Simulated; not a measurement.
Single-point calculation of ScPd

ScPd (2 atoms in the cell), computed with DFT PBEsol, scalar-relativistic, plane waves, PAW, no spin polarisation.

The structure derives from an entry of the Crystallography Open Database. It belongs to a series of runs on one base structure; here: strain -0.015 along x and y, -0.015 along z, atoms carried along. Figures and captions count atoms from 1; the log counts them from 0 in places.

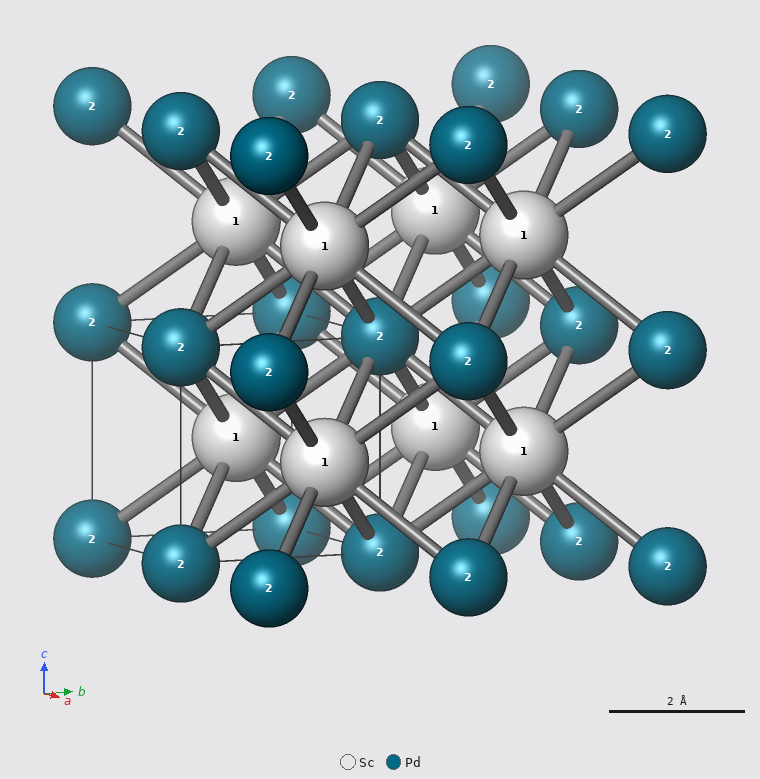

*The structure as given in the input (ball-and-stick view of the cell of the calculation, repeated 2 × 2 × 2, seen slightly off an axis; atoms are numbered from 1 in the order of the input). An atom can appear more than once, as a periodic image.*

Near neighbours in the periodic cell (some may lie outside the picture): Sc has 8 Pd at 2.80 Å; Pd has 8 Sc at 2.80 Å.

Input file:
```yaml
crystal:
  lattice:
    - [3.233755, 0.0, 0.0]
    - [0.0, 3.233755, 0.0]
    - [0.0, 0.0, 3.233755]
  atoms:
    - { symbol: Sc, position: [0.5, 0.5, 0.5] }
    - { symbol: Pd, position: [0.0, 0.0, 0.0] }
basis:
  ecutwfc: 420
kpoints:
  mp_grid: { grid: [14, 14, 14] }
hamiltonian:
  xc: pbesol
scf:
  occupations: { method: gaussian, width: 0.15 }
output:
  forces: true
  stress: true
  eigenvalues: true
  write_density: true
  write_potential: true
  elf: true
  volumetric_format: npy
```

Launch command:
```bash
dft run input.yaml --threads 1 --pin off --max-ram 2560MiB --backend cpu --events-out ev --progress --plain --runs-dir out
```

The program's output:
```
Engine: dft, aarch64-unknown-linux-gnu
Pseudopotentials: kind: paw
Pseudopotential: Sc, paw, valence charge 11, recommended cutoff 420 eV (normal), Sc.paw
Pseudopotential: Pd, paw, valence charge 18, recommended cutoff 420 eV (normal), Pd.paw
Functional definition: PBEsol
  exchange = pbesol_x
  correlation = pbesol_c
Crystal: 2 atoms, lattice volume = 33.816 Å³
Basis set: ecut = 420 eV, 691 PW (Γ), exchange–correlation on 48×48×48 points (8 copies of the dense FFT grid, shifted against one another)
Bands: 19, of which v1, the nominal top of the filled ones, is band 15 counted from 1 (14 counted from 0)
Symmetry: 48 space group operations
Space group: Pm-3m (ITA 221), of the structure as read, at distance tolerance 3.2e-5 Å
k-points: 120 of 2744
Non-local potential: Sc, projectors of the file, l = 0: 3, l = 1: 2, l = 2: 3, l = 3: 1
Non-local potential: Pd, projectors of the file, l = 0: 2, l = 1: 2, l = 2: 2, l = 3: 1
PAW form: soft (Blöchl's): semilocal exchange-correlation on the pseudo side does not see the compensation charge
PAW frozen core: Sc, regenerated for the run's functional, and the local potential with it (the file was generated under x = pbe(κ = 0.804, μ = 0.2195149727645171), c = pbe(β = 0.06672455060314922))
PAW frozen core: Pd, regenerated for the run's functional, and the local potential with it (the file was generated under x = pbe(κ = 0.804, μ = 0.2195149727645171), c = pbe(β = 0.06672455060314922))
PAW one-centre angular grid: Sc, 590 points (default); XC on 64 Gauss nodes
PAW one-centre angular grid: Pd, 590 points (default); XC on 64 Gauss nodes
Initial density: superposition of atomic densities (neutral atoms: chi_scale 0, normalization atom), corrected by the library's trained network
Initial wavefunctions: pseudopotential atomic-orbital guess
Functional: x = pbesol(κ = 0.804, μ = 0.12345679012345678), c = pbesol(β = 0.046)
SCF iter   1: F=—  HF=-9019.819541 eV  |F-HF|=—  |Δ(HF+E_count)|=         —  Δρ=9.99e-3  dr2=3.65e-2  ethr=1.77e-3  ⟨swp⟩=4.8  Hψ=9411  notcnv=0
preconditioner: auto → none  [metal: Δε(μ)=0.043 eV  Ē_g=5.395 eV  σ=0.150 eV  W_gap=0.16  n_scr=6 (ndim 8)  ℏωp=23.0 eV  f_vac=0.000  D(μ)=1.03/eV (n_scr^D=6)  sad-step TF]
SCF iter   2: F=—  HF=-9019.813510 eV  |F-HF|=—  |Δ(HF+E_count)|=   6.03e-3  Δρ=4.37e-3  dr2=7.46e-3  ethr=1.26e-4  ⟨swp⟩=1.0  Hψ=3260  notcnv=0
SCF iter   3: F=—  HF=-9019.811959 eV  |F-HF|=—  |Δ(HF+E_count)|=   1.55e-3  Δρ=5.56e-4  dr2=1.20e-4  ethr=2.57e-5  ⟨swp⟩=2.0  Hψ=2874  notcnv=0
SCF iter   4: F=—  HF=-9019.811949 eV  |F-HF|=—  |Δ(HF+E_count)|=   1.06e-5  Δρ=5.98e-5  dr2=6.95e-7  ethr=4.14e-7  ⟨swp⟩=2.0  Hψ=2823  notcnv=0
SCF iter   5: F=—  HF=-9019.811957 eV  |F-HF|=—  |Δ(HF+E_count)|=   8.59e-6  Δρ=1.21e-5  dr2=3.77e-8  ethr=2.40e-9  ⟨swp⟩=2.5  Hψ=3704  notcnv=0
SCF iter   6: F=-9019.811957 eV  HF=-9019.811957 eV  |F-HF|=5.57e-10  |Δ(HF+E_count)|=   1.57e-9  Δρ=1.56e-6  dr2=6.33e-10  ethr=1.30e-10  ⟨swp⟩=5.3  Hψ=12011  notcnv=0
SCF 1 converged in 6 iterations: F = -9019.811957 eV  dr2 = 6.33e-10
  greatest PAW one-centre occupation: 0.999 electrons in one spin orbital (limit 2), on the Pd atom at site 1 (counted from 0), in its partial waves of l = 0
```

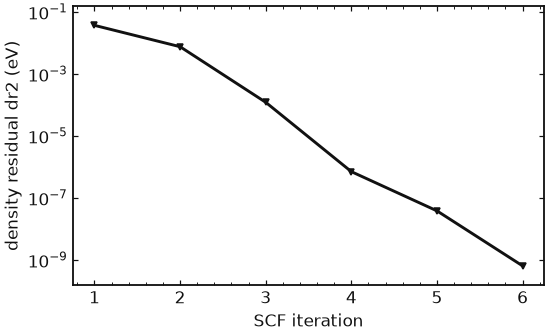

*Convergence of the self-consistent field: density residual dr2 against the SCF iteration.*

The residual falls at every step.

```
SCF converged after 6 iterations
Free energy (F): -9019.811957 eV
Harris-Foulkes:  -9019.811957 eV  (|F-HF|=5.57e-10)
Internal energy: -9019.800625 eV  (E = F + TS)
E sigma→0 (E₀):  -9019.806291 eV
Entropy (-TS):   -0.011332 eV (-5.666 meV/atom)
Fermi energy:    16.254043 eV
--- Per-component energies (eV) ---
  E_band       = -316.001274
  E_kinetic    = 778.420333
  E_local      = -2775.478047  (includes V_loc(G=0)·N_el)
  E_nonlocal   = 300.251243
  E_hartree    = 1084.498700
  E_xc         = -273.427127
  E_vxc        = -342.897339  (∫ρ·V_xc dr)
  E_paw        = -4616.327187  (= ΣΔE_a)
  E_vpaw       = -445.296470  (= ΣTr[D̂ρ^β])
  E_aug_tail   = 0.000230  (compensation charges beyond the density's cutoff)
  E_ewald      = -3518.170319
  E_core_change = 0.431549  (= ΣΔE_core)
  E_smearing   = -0.011332  (= −TS)
  E_closure    = 0.000000  (closes the sum)
  Σ components = -9019.811957   (vs F -9019.811957, Δ=0.00e0)
--- Forces (eV/Å), atoms counted from 1 ---
  atom   1  Sc     0.00000000     0.00000000     0.00000000
  atom   2  Pd    -0.00000000     0.00000000     0.00000000
  max |Σ_I F_I| component: 1.06e-29 eV/Å
--- Stress (GPa, compression-positive) ---
        4.012083      -0.000000       0.000000
       -0.000000       4.012083       0.000000
        0.000000       0.000000       4.012083
  P = ⅓ Tr σ = 4.0121 GPa (40.121 kbar)
--- Band table (eV; the first three rows and the last of 120) ---
  k-point 0: bands = ["-68.7587", "-34.4889", "-34.4889", "-34.4889", "-33.2773", "-11.8888", "-11.8888", "-11.8888", "9.2366", "11.2507", "11.2507", "13.2413", "13.2413", "13.2413", "17.4568", "17.4568", "19.7000", "19.7000", "19.7000"]
  k-point 1: bands = ["-68.7586", "-34.4917", "-34.4887", "-34.4887", "-33.2749", "-11.9023", "-11.8881", "-11.8881", "9.3290", "11.2819", "11.3040", "13.2253", "13.2253", "13.2551", "17.4008", "17.4725", "19.5293", "19.5293", "19.6734"]
  k-point 2: bands = ["-68.7584", "-34.4996", "-34.4883", "-34.4883", "-33.2683", "-11.9399", "-11.8862", "-11.8862", "9.5994", "11.3721", "11.4574", "13.1811", "13.1811", "13.2943", "17.2413", "17.4969", "19.1237", "19.1237", "19.5984"]
  k-point 119: bands = ["-68.7533", "-34.5180", "-34.5180", "-34.5180", "-33.2066", "-12.0921", "-12.0921", "-12.0921", "12.0672", "12.0672", "12.0672", "14.2276", "14.2276", "14.9972", "14.9972", "14.9972", "20.1170", "20.1170", "22.1366"]
```

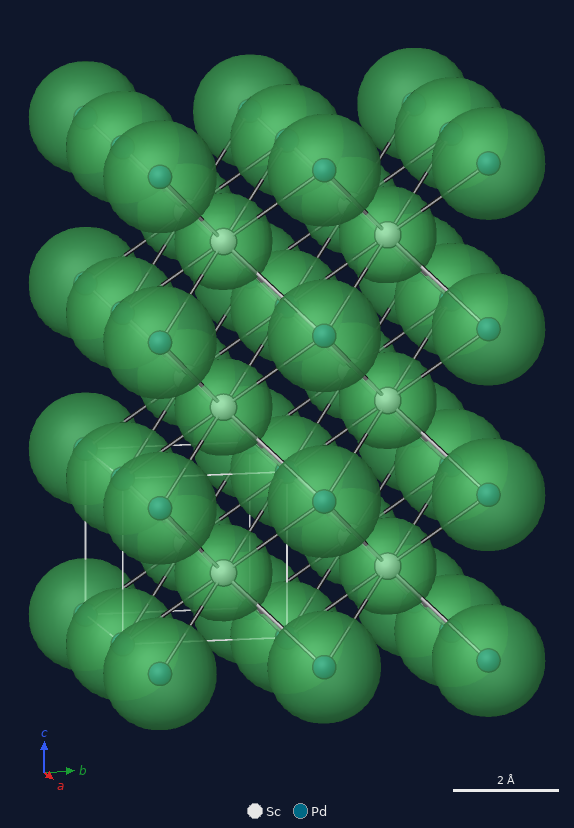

*Isosurface of the valence electron density at 0.5 e/Å³ (green), seen slightly off an axis. Sticks mark near contacts. The outline is the cell set on symmetry axes.*

At this value the density breaks into separate islands; it holds about 80 % of the electrons treated as valence (semicore included). It is pinched off along the Sc–Pd (2.80 Å) contacts. On the grid the lowest density along these lines, outside the cores, is 0.22 e/Å³ (Sc–Pd, 2.80 Å). Core electrons are frozen (PAW), so the fields are smoothed inside the atomic spheres.

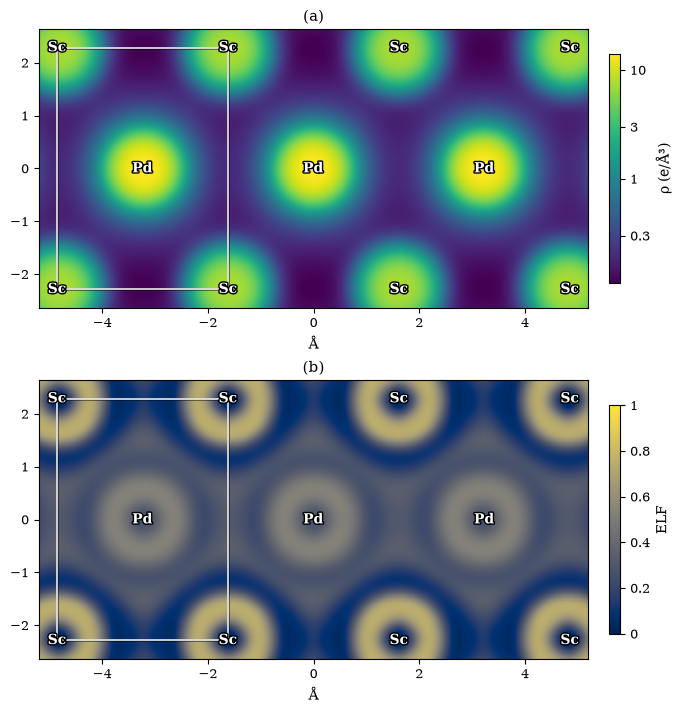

*(a) valence charge density (pseudo); (b) ELF on the (101) plane of the conventional cell.*

Atoms in the plane: Sc and Pd. Sc–Pd (2.80 Å): ρ is about 0.24 e/Å³ halfway; the ELF is about 0.25 at the midpoint; no shared electron pair. Away from the nuclei the density in this plane falls to 0.11 e/Å³ at its lowest. The strong features right at Sc and Pd lie inside the PAW spheres (semicore, d or f shells) and say nothing about bonding.

Summary:

```tsv
quantity	value
outcome	converged
space group (tolerance 0.01 Å)	Pm-3m (221)
electrons treated	29
free energy	−9019.8120 eV
Fermi energy	16.254 eV
gap on the k-point mesh	none (metallic)
pressure	4.01 GPa
largest force (length of the vector)	under 0.001 eV/Å
hardware	1 thread of Arm Neoverse V1, 24 GiB of memory available, shared host
wall time	5.1 s
peak memory	0.35 GiB
```
